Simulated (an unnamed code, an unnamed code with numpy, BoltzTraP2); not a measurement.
# What limits the mobility in WS2 (Tungstenite)

Estimate the carrier mobilities of WS2 (Tungstenite) from masses, dielectric constants, phonons and deformation potentials.

Method: DFT PBEsol, scalar-relativistic, plane waves, PAW, in the unnamed code.

**What experiment says.**

“Extraordinary room-temperature photoluminescence in WS2 monolayers” (2012, arxiv:1208.1325) quotes from earlier work for WS2, 2H (bulk reference crystal, 300 K): Raman mode (A1g (out-of-plane)) 421 cm⁻¹ [bulk reference value quoted for comparison, source not stated].

Report form: the programs' logs are mostly left out.

The database entry behind the starting cell differs from later determinations by our own check (an axis about 1.4 % long against later determinations), so it need not match the best structure at ambient conditions.

## Step 1: Set-up

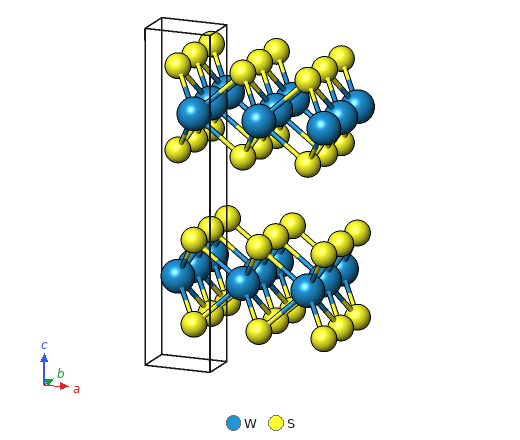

Start, viewed slightly off an axis; tungsten blue, sulfur yellow. 3×3×1 cells are drawn.

Structure file:

```cif
data_structure
_symmetry_space_group_name_H-M 'P 1'
_symmetry_Int_Tables_number 1
_cell_length_a 3.1800
_cell_length_b 3.1800
_cell_length_c 12.5000
_cell_angle_alpha 90.000
_cell_angle_beta 90.000
_cell_angle_gamma 120.000
_cell_volume 109.47
loop_
_atom_site_label
_atom_site_type_symbol
_atom_site_fract_x
_atom_site_fract_y
_atom_site_fract_z
_atom_site_occupancy
W1 W 0.33333 0.66667 0.25000 1
W2 W 0.66667 0.33333 0.75000 1
S3 S 0.33333 0.66667 0.62500 1
S4 S 0.66667 0.33333 0.12500 1
S5 S 0.33333 0.66667 0.87500 1
S6 S 0.66667 0.33333 0.37500 1
```

## Step 2: Run at the given cell

The cell keeps its given size, so that the results do not carry the functional's error in volume. The ions relax in it.

The input, input.yaml:

```yaml
crystal:
  lattice:
    - [3.18, 0.0, 0.0]
    - [-1.59, 2.753961, 0.0]
    - [0.0, 0.0, 12.5]
  atoms:
    - { symbol: W, position: [0.333333, 0.666667, 0.25] }
    - { symbol: W, position: [0.666667, 0.333333, 0.75] }
    - { symbol: S, position: [0.333333, 0.666667, 0.625] }
    - { symbol: S, position: [0.666667, 0.333333, 0.125] }
    - { symbol: S, position: [0.333333, 0.666667, 0.875] }
    - { symbol: S, position: [0.666667, 0.333333, 0.375] }
kpoints:
  mp_grid: { grid: [12, 12, 4] }
hamiltonian:
  xc: pbesol
scf:
  occupations: { method: gaussian, width: 0.02 }
output:
  forces: true
  stress: true
  eigenvalues: true
  populations: true
relax:
  adjacent_minimum: "off"
  f_tol: 0.001
  max_steps: 60
```

On the command line:

```
$ dft run input.yaml --threads 4 --pin off --max-ram 16384MiB --backend cpu --events-out ev --progress --plain --runs-dir out
```

The job ended after 3.8 s (4 threads of AMD EPYC 9R45, shared host; peak memory 0.68 GiB).

The steps of the relaxation:

| step | energy less that of the first step (eV) | largest force component (eV/Å) |
| --- | --- | --- |
| 1 | 0.0000 | 0.1531 |
| 2 | -0.0016 | 0.0881 |
| 3 | -0.0023 | 0.0003 |
| 4 | -0.0023 | 0.0003 |

Forces are held to the 24 operations that the run works with; a distortion that breaks them can't arise in this run.

The relaxed structure:

```cif
data_structure
_symmetry_space_group_name_H-M 'P 1'
_symmetry_Int_Tables_number 1
_cell_length_a 3.1800
_cell_length_b 3.1800
_cell_length_c 12.5000
_cell_angle_alpha 90.000
_cell_angle_beta 90.000
_cell_angle_gamma 120.000
_cell_volume 109.47
loop_
_atom_site_label
_atom_site_type_symbol
_atom_site_fract_x
_atom_site_fract_y
_atom_site_fract_z
_atom_site_occupancy
W1 W 0.33333 0.66667 0.25000 1
W2 W 0.66667 0.33333 0.75000 1
S3 S 0.33333 0.66667 0.62561 1
S4 S 0.66667 0.33333 0.12561 1
S5 S 0.33333 0.66667 0.87439 1
S6 S 0.66667 0.33333 0.37439 1
```

This step gave:

| Item | Value |
| --- | --- |
| free energy | -24058.1365 eV |
| pressure | -1.922 GPa |
| energy per atom | -4009.6894 eV |
| volume per atom | 18.24 Å³/atom |
| VBM k | 0, 0, 0 |
| CBM k | 0.1667, 0.1667, 0 |
| gap on the ground-state mesh | 1.007 eV |
| direct gap on the ground-state mesh | 1.708 eV |

The relaxation ends 0.4 meV an atom lower, with a largest force component of 2.7e-4 eV/Å.

## Step 3: Effective masses

The curvature is taken from levels at small steps around each extremum, in 13 directions and at two step lengths.

The input, input.yaml:

```yaml
crystal:
  lattice:
    - [3.1800001247, 0.0, 0.0]
    - [-1.5900000623, 2.753960892, 0.0]
    - [0.0, 0.0, 12.5]
  atoms:
    - { symbol: W, position: [0.3333333333, 0.6666666667, 0.25] }
    - { symbol: W, position: [0.6666666667, 0.3333333333, 0.75] }
    - { symbol: S, position: [0.3333333333, 0.6666666667, 0.625609959] }
    - { symbol: S, position: [0.6666666667, 0.3333333333, 0.125609959] }
    - { symbol: S, position: [0.3333333333, 0.6666666667, 0.874390041] }
    - { symbol: S, position: [0.6666666667, 0.3333333333, 0.374390041] }
kpoints:
  mp_grid: { grid: [12, 12, 4] }
hamiltonian:
  xc: pbesol
scf:
  occupations: { method: gaussian, width: 0.01 }
  n_extra_bands: 12
output:
  eigenvalues: true
  eigenstates:
    kpoints:
      - [0.173944354, 0.173944354, 0.0]
      - [0.177993256, 0.171919903, 0.0]
      - [0.173944354, 0.177450806, 0.0]
      - [0.173944354, 0.173944354, 0.015915494]
      - [0.17680736, 0.174992287, 0.0]
      - [0.17680736, 0.170033415, 0.0]
      - [0.17680736, 0.172512851, 0.011253954]
      - [0.17680736, 0.172512851, -0.011253954]
      [... 151 more points cut here ...]
checkpoint:
  read: start.run
  write: ck
  compress: false
  write_wavefunctions: false
  write_every: 100000
```

Elapsed: 3.5 s, on 4 threads; peak memory 0.71 GiB; 13 s of CPU time.

Numbers from this step:

```yaml
gap: 1.002 eV
least_direct_gap_at_the_extrema: 1.708 eV
```

Principal masses from central differences at 0.008 and 0.03 1/Å; none where several bands meet, where no mass tensor could be fitted or where the gap at the point is too small for a parabola. Band extrema:

| band | point | k1 | k2 | k3 | valleys in the zone | degeneracy | E - E_VBM (eV) | direct gap there (eV) | m1 (m_e) | m2 (m_e) | m3 (m_e) | DOS mass of one valley (m_e) | conductivity mass (m_e) | non-parabolicity (1/eV) |
| --- | --- | --- | --- | --- | --- | --- | --- | --- | --- | --- | --- | --- | --- | --- |
| conduction | Γ-K 0.52 | 0.1739 | 0.1739 | 0 | 6 | 1 | 1.002 | 2.545 | 0.516 | 0.537 | 0.591 | 0.547 | 0.546 | - |
| conduction | K | 0.3333 | 0.3333 | 0 | 2 | 2 | 1.098 | 1.708 | - | - | - | - | - | - |
| valence | Γ | 0 | 0 | 0 | 1 | 1 | 0 | 2.22 | 0.622 | 0.622 | 0.822 | 0.683 | 0.677 | - |

The refined gap is 1.002 eV, 6 meV under the value on the ground-state mesh, which misses an extremum. Spin–orbit coupling is left out, and with these heavy atoms it can move the edges and change the masses.

## Step 4: Deformation potentials

Levels of different cells share no zero. Differences between bands need none; single edges are taken against the potential at the nuclei and a deep semicore band.

This step: DFT PBEsol, scalar-relativistic, plane waves, PAW (unnamed code with numpy post-processing).

This step gave:

```
modulus for uniform scaling (Voigt)     : 66.1 GPa
conduction volume potential             : 4.006 eV, from the deepest semicore band
valence volume potential                : 2.508 eV, from the deepest semicore band
longitudinal constants                  : 228.6, 228.6, 26.1 GPa, along x, y and z of the run's Cartesian frame, ions relaxed
effective acoustic potentials           : 3.88, 4.68 eV, electrons and holes, as the scattering model takes them: the volume part, with a shear part where a uniaxial potential or b and d were obtained; below cubic symmetry the r.m.s. over the strain directions that were run, each counted once
bulk modulus                            : 22.9 GPa
volume deformation potential of the gap : 1.498 eV, dE_gap/dlnV
pressure coefficient of the gap         : -187.2 meV/GPa
```

Central differences at +-0.005; hydro per unit volume strain; mean over a degenerate set; potential at the nuclei: smooth potential under a Gaussian of 0.2 Å, mean over atoms; neither reference gives absolute potentials. Deformation, by row:

| strain | band | point | kx (Å⁻¹) | ky (Å⁻¹) | kz (Å⁻¹) | dE/d(strain), from the electrostatic potential at the nuclei (eV) | the same from the deepest semicore band (eV) | lowest branch less the mean (eV) | highest branch less the mean (eV) |
| --- | --- | --- | --- | --- | --- | --- | --- | --- | --- |
| hydro | conduction | Γ-K 0.52 | -0.687 | 0 | 0 | 3.126 | 4.006 | - | - |
| hydro | conduction | K | -1.317 | 0 | 0 | -4.424 | -3.545 | 0 | 0 |
| hydro | valence | Γ | 0 | 0 | 0 | 1.628 | 2.508 | - | - |
| xx | conduction | Γ-K 0.52 | -0.687 | 0 | 0 | 4.683 | 5.919 | - | - |
| xx | conduction | Γ-K 0.52 | -0.344 | -0.595 | 0 | 3.676 | 4.911 | - | - |
| xx | conduction | K | -1.317 | 0 | 0 | -6.688 | -5.452 | -0.022 | 0.022 |
| xx | valence | Γ | 0 | 0 | 0 | 4.324 | 5.56 | - | - |
| zz | conduction | Γ-K 0.52 | -0.687 | 0 | 0 | 1.365 | 1.531 | - | - |
| zz | conduction | K | -1.317 | 0 | 0 | 0.108 | 0.274 | 0 | 0 |
| zz | valence | Γ | 0 | 0 | 0 | -3.75 | -3.584 | - | - |

One per cent more volume, by uniform scaling, moves the gap of 1.00 eV by +15 meV.

## Step 5: Zone-centre phonons and dielectric response

The response to fields and displacements at Γ gives ε∞, the Born charges and the optical modes.

This step: DFT PBEsol, scalar-relativistic, plane waves, PAW (unnamed code).

input.yaml, the sections that differ from step 3:

```yaml
scf:
  occupations: { method: fixed }
output:
  eigenvalues: true
phonons:
  method: dfpt
  dielectric: true
  rigid_motions: translations
# crystal, kpoints, hamiltonian: as in step 3
# checkpoint: removed
```

Run time: 75 s. Hardware: 4 threads; peak memory 2.6 GiB.

Numbers from this step:

* point group: 6/mmm

ε∞:

```
13.85  0.00  0.00
 0.00 13.85  0.00
 0.00  0.00  5.74
```

ε₀ (ions relaxed, fixed cell):

```
13.91  0.00  0.00
 0.00 13.91  0.00
 0.00  0.00  5.77
```

Born charge (rows field, columns displacement) (e), principal values of the symmetric part by kind of site:

| atom | atoms with these values | low | middle | high | mean |
| --- | --- | --- | --- | --- | --- |
| W1 | 2 | -0.6233 | -0.6233 | -0.4782 | -0.5749 |
| S3 | 4 | 0.2391 | 0.3117 | 0.3117 | 0.2875 |

In full for W1:

```
-0.6233  0.0000  0.0000
 0.0000 -0.6233  0.0000
 0.0000  0.0000 -0.4782
```

No LO-TO term; unit eigenvectors of the mass-weighted matrix. The modes at Γ (shares of kinetic energy by element, %):

| mode | frequency (cm⁻¹) | symmetry | W % | S % |
| --- | --- | --- | --- | --- |
| 1 | 0.0 | - | 74 | 26 |
| 2 | 0.0 | - | 74 | 26 |
| 3 | 0.0 | - | 74 | 26 |
| 4 | 21.2 | E2g | 74 | 26 |
| 5 | 21.2 | E2g | 74 | 26 |
| 6 | 31.2 | B1g | 75 | 25 |
| 7 | 291.6 | - | 0 | 100 |
| 8 | 291.6 | - | 0 | 100 |
| 9 | 293.1 | - | 0 | 100 |
| 10 | 293.1 | - | 0 | 100 |
| 11 | 349.9 | - | 26 | 74 |
| 12 | 349.9 | - | 26 | 74 |
| 13 | 350.0 | - | 26 | 74 |
| 14 | 350.0 | - | 26 | 74 |
| 15 | 413.2 | B2u | 0 | 100 |
| 16 | 415.1 | A1g | 0 | 100 |
| 17 | 429.6 | A2u | 26 | 74 |
| 18 | 431.7 | B1g | 25 | 75 |

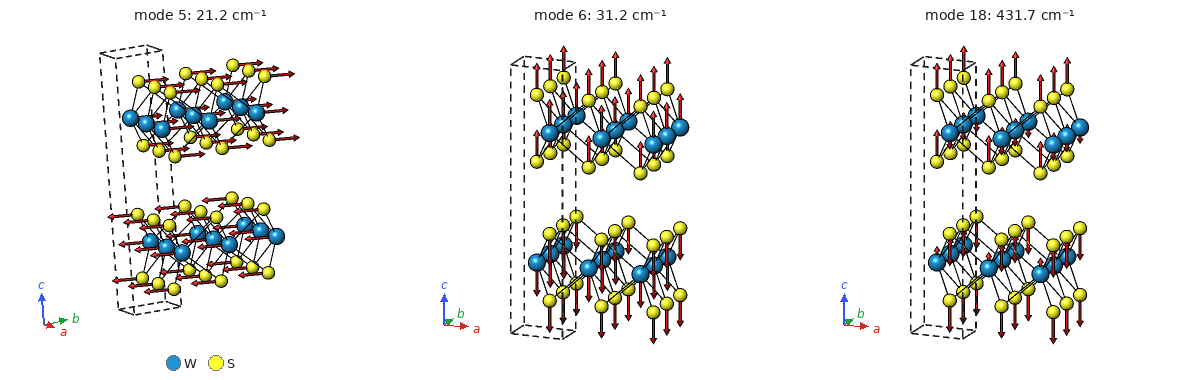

Displacement patterns of modes 5, 6 and 18 at Γ; arrows are exaggerated. 3×3×1 cells are drawn.

The ions add only 0.05 to the dielectric constant, as the Born charges are small.

## Step 6: Polaron and mobility models

The masses and dielectric data now enter closed formulas: Feynman's polaron for polar coupling, and, with the potentials and the stiffness, relaxation times for acoustic, polar and impurity scattering.

This step: DFT PBEsol, scalar-relativistic, plane waves, PAW (unnamed code with numpy post-processing).

Numbers from this step:

| Property | Result |
| --- | --- |
| electron hydrogenic level | 59.3 meV, effective-mass donor or acceptor, conductivity mass and static constant |
| electron bohr radius | 10.8 Å |
| Fröhlich estimate of the gap shift | -0.5 meV, zero-point, weak-coupling estimate |

Parabolic valleys; elastic rates added, polar scattering with in-scattering (Rode's ladder). Electrons at 300 K, model:

| n = N_ionised (cm^-3) | mobility (cm²/Vs) | \|S\| (uV/K) | conductivity (S/cm) | power factor (uW/cm K²) |
| --- | --- | --- | --- | --- |
| 1.00e15 | 2430 | 1126 | 0.389 | 0.494 |
| 1.00e16 | 2030 | 944 | 3.25 | 2.9 |
| 1.00e17 | 1240 | 780 | 19.9 | 12.1 |
| 1.00e18 | 516 | 622 | 82.7 | 32 |
| 1.00e19 | 203 | 427 | 325 | 59.2 |
| 1.00e20 | 146 | 197 | 2340 | 90.7 |

Parabolic valleys; elastic rates added, polar scattering with in-scattering (Rode's ladder). Holes at 300 K, model:

| n = N_ionised (cm^-3) | mobility (cm²/Vs) | \|S\| (uV/K) | conductivity (S/cm) | power factor (uW/cm K²) |
| --- | --- | --- | --- | --- |
| 1.00e15 | 1050 | 999 | 0.169 | 0.168 |
| 1.00e16 | 942 | 811 | 1.51 | 0.993 |
| 1.00e17 | 669 | 640 | 10.7 | 4.39 |
| 1.00e18 | 334 | 480 | 53.5 | 12.3 |
| 1.00e19 | 141 | 300 | 225 | 20.2 |
| 1.00e20 | 66.5 | 119 | 1070 | 15.2 |

Isotropic Froehlich model, one effective LO mode; binding, v, w, mass and radius near 0 K, while the mobility takes v and w at 300 K. Polarons, by row:

| carrier | Froehlich alpha | alpha hw (meV) | Feynman binding energy (meV) | v | w | model mass v²/w² (band masses) | radius (Å) | Hellwarth mobility at 300 K (cm²/Vs) |
| --- | --- | --- | --- | --- | --- | --- | --- | --- |
| electron | 0.00484 | 0.227 | 0.228 | 2.95 | 2.95 | 1 | 452 | 14800 |
| hole | 0.00541 | 0.253 | 0.254 | 2.95 | 2.95 | 1 | 383 | 10700 |

300 K, model. The mobility by carriers; values in cm²/Vs:

| carriers (cm^-3) | electron, mobility | hole, mobility |
| --- | --- | --- |
| 1.0e15 | 2430 | 1050 |
| 1.0e16 | 2030 | 942 |
| 1.0e17 | 1240 | 669 |
| 1.0e18 | 516 | 334 |
| 1.0e19 | 203 | 141 |
| 1.0e20 | 146 | 66.5 |

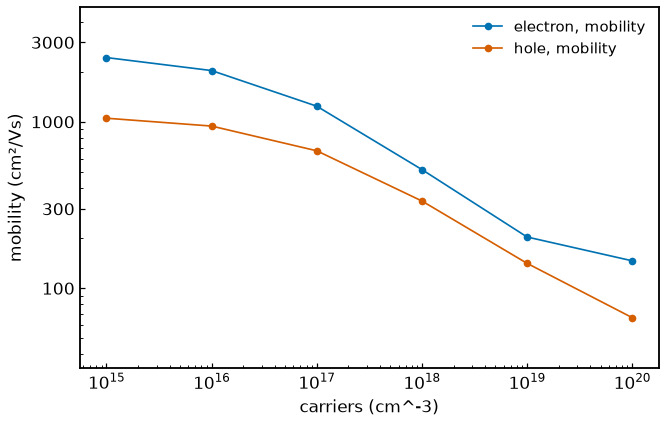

Mobility, plotted against carriers.

Models at n = N_ionised = 1e16 cm^-3; no intervalley or optical deformation scattering. Table of electron mobility by temperature; values in cm²/Vs:

| temperature (K) | Hellwarth polaron | acoustic | polar optical | impurity | total |
| --- | --- | --- | --- | --- | --- |
| 100 | 2.6e5 | 15400 | 1.2e6 | 9650 | 4360 |
| 150 | 59500 | 8360 | 1.9e5 | 15500 | 3760 |
| 200 | 29500 | 5430 | 66600 | 22000 | 3040 |
| 300 | 14800 | 2960 | 22400 | 36300 | 2030 |
| 400 | 10500 | 1920 | 13000 | 52100 | 1440 |
| 500 | 8400 | 1370 | 9480 | 69200 | 1090 |
| 700 | 6380 | 830 | 6770 | 1.1e5 | 697 |

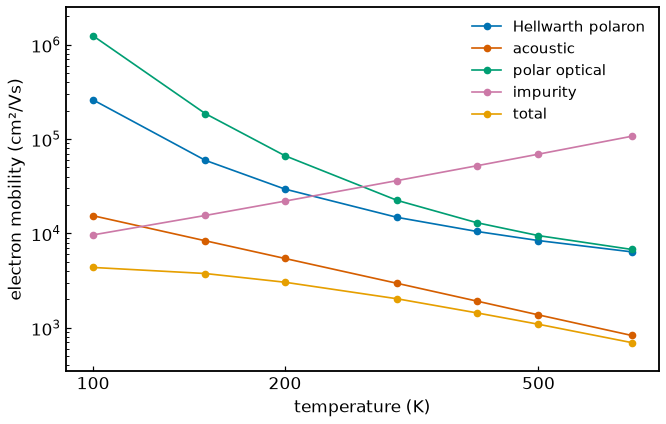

Electron mobility against temperature.

Models at n = N_ionised = 1e16 cm^-3; no intervalley or optical deformation scattering. The hole mobility by temperature; values in cm²/Vs:

| temperature (K) | Hellwarth polaron | acoustic | polar optical | impurity | total |
| --- | --- | --- | --- | --- | --- |
| 100 | 1.9e5 | 6120 | 9.0e5 | 8380 | 2570 |
| 150 | 43000 | 3330 | 1.3e5 | 13600 | 1990 |
| 200 | 21300 | 2170 | 48100 | 19200 | 1510 |
| 300 | 10700 | 1180 | 16200 | 31800 | 942 |
| 400 | 7570 | 766 | 9370 | 45800 | 648 |
| 500 | 6070 | 548 | 6850 | 60900 | 479 |
| 700 | 4610 | 331 | 4890 | 93900 | 299 |

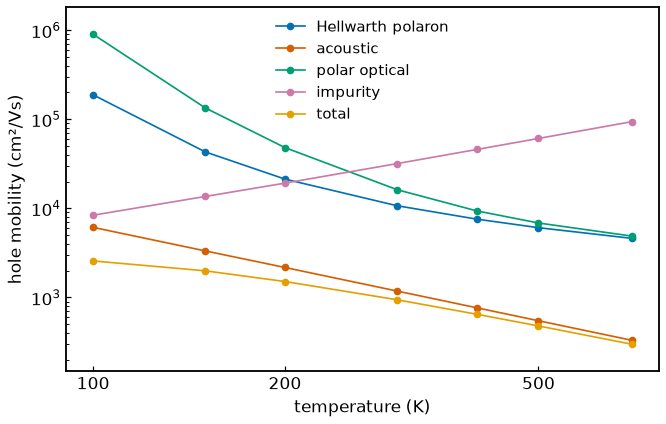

Hole mobility against temperature.

Formulas: α = (e²/4πε₀ħ)(1/ε∞ − 1/ε₀)√(m/2ħω) with the density-of-states mass of one valley; Feynman's variational v and w at temperature (Ōsaka), with Hellwarth's mobility on the conductivity mass; acoustic rate ∝ D² kT g(E)/C; Brooks–Herring impurities; elastic rates added at each energy, and the polar term solved with its in-scattering on Rode's ladder of energies E ± ħω; hydrogenic level 13.6 eV · m/ε₀² on the conductivity mass.

The models took:

| Quantity | Value |
| --- | --- |
| masses from | DFT PBEsol, scalar-relativistic, plane waves, PAW  |
| coupling from | DFT PBEsol, scalar-relativistic, plane waves, PAW  |
| ε∞ | 11.15  |
| ε static | 11.19  |
| LO energy | 46.78 meV, effective (Hellwarth-Biaggio B) |
| longitudinal modulus | 161.1 GPa |
| potential reference | deepest semicore band  |
| electron DOS mass | 0.547 m_e, one valley and band |
| electron conductivity mass | 0.546 m_e |
| electron valleys or bands | 6  |
| electron deformation potential | 3.88 eV (0.5 at least) |
| hole DOS mass | 0.683 m_e, one valley and band |
| hole conductivity mass | 0.677 m_e |
| hole valleys or bands | 1  |
| hole deformation potential | 4.68 eV (0.5 at least) |

## Step 7: What came out

```yaml
electron_polaron: α = 0.00484, binding 0.228 meV, Hellwarth mobility (polar modes) 14800 cm²/Vs at 300 K
hole_polaron: α = 0.00541, binding 0.254 meV, Hellwarth mobility (polar modes) 10700 cm²/Vs at 300 K
electron_mobility_model_300_k_1e17_cm_minus3: 1240 cm²/Vs
hole_mobility_model_300_k_1e17_cm_minus3: 669 cm²/Vs
electron_hydrogenic_level: 59.3 meV, effective-mass donor or acceptor, conductivity mass and static constant
electron_bohr_radius: 10.8 Å
froehlich_estimate_of_the_gap_shift: -0.5 meV, zero-point, weak-coupling estimate
```

In words: Both carriers couple weakly to the polar modes (α under 1), and a band picture holds. Two models stand side by side: the polaron model dresses the carrier and counts polar modes alone, while the relaxation-time model keeps the bare mass and adds acoustic and impurity scattering, so their mobilities need not agree. Hellwarth's formula also reads low where kT is well under the phonon energy, by about 3kT/2ħω. For electrons at 300 K and 1e16 cm⁻³ the acoustic scattering limits the model's mobility. For holes at 300 K and 1e16 cm⁻³ the acoustic scattering limits the model's mobility. The pressure coefficient in the table follows from the strain along each axis, since pressure strains this cell unevenly. These are closed-form models on parabolic, isotropic bands, good for trends. They leave out intervalley, optical deformation and piezoelectric scattering, so where polar coupling is weak the mobilities can be several times too high, for holes up to ten times. The order of the valleys is fragile: by their volume potentials in PBEsol the K valley drops below the Γ–K at 0.52 valley at a volume change of about +1.3 %. Semilocal functionals usually give gaps that are too small, and light masses that are too light along with them. Spin–orbit coupling is left out, which can shift and split bands of the heavier elements. The cell is held at the given size, where this functional leaves a pressure of -1.9 GPa; gaps, masses and elastic constants belong to that cell. If the crystal is layered, the relaxed spacing and all that follows from it lack the dispersion forces that bind the layers. Below cubic symmetry pressure strains the axes unequally, so the pressure coefficient is built from the potentials along the axes and differs from −a/B.

Computed beside measured:

```
                             quantity  measured        PBEsol
Raman mode, A1g (out-of-plane) (cm⁻¹)       421  415 (-1.4 %)
```

Measured values from arxiv:1208.1325 (2012).

How well it matches: The Raman mode is off by -1.4 %: good agreement. The grades are ours: good and fair within 3 and 7 % for the Raman mode. 1 further measured lines are left out: they lack a usable label, or no computed mode of their label or degeneracy could be paired (by label, or within 15 % without labels). Zero-point motion and thermal motion (measured at up to 300 K) are not in the computed Raman mode.

[Launcher and loader lines and one remark on files are left out of these logs.]

[Logs are printed without paths, hosts, clocks, repeated set-up lines and the standing remarks that a program may print on its own settings, such as how far it seeks lower states.]

[Hosts, paths, dates, database ids (printed as entryN), source tags and the programs' standing remarks are cut or masked in the printed files.]
